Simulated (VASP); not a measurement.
# Where the states of GaN lie

GaN (space group F4̄3m, No. 216); a = 4.507 Å. An r²SCAN calculation by VASP (8 × 8 × 8 k-points). The cell is a computed one from the Materials Project. Zero is the top of the valence band.

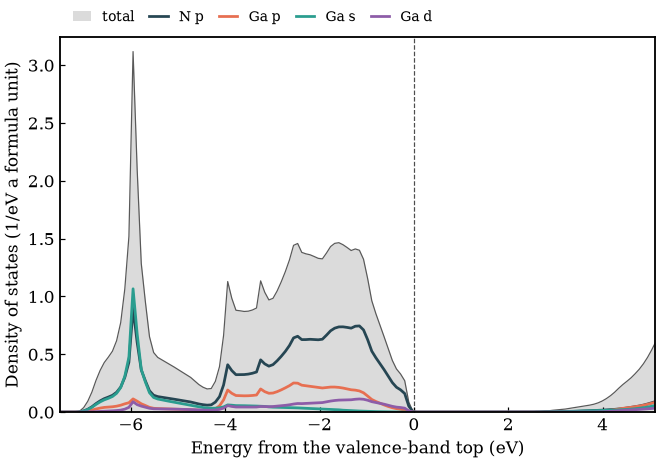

On the mesh of the run the filled and the empty states are 2.12 eV apart. From about −7.0 eV up to zero the filled states follow one another without a break and hold 6 electrons a formula unit; taken together they are mainly N p (about 40 %). The run's other 12 electrons a formula unit lie deeper. Gaps from r²SCAN tend to fall short of measured ones. Just above the gap the states are so sparse that the curve seems empty up to about 3.0 eV. Shares are parts of the total, and like the curves by orbital they count only what lies inside spheres round the atoms. GaN usually takes another structure.

Run time: 19 s on 2 MPI ranks of Intel Xeon Platinum 8488C (Sapphire Rapids), shared host (VASP, SCF and DOS, r2SCAN, GaN, 2 atoms, k-mesh 8×8×8, cutoff 520 eV).
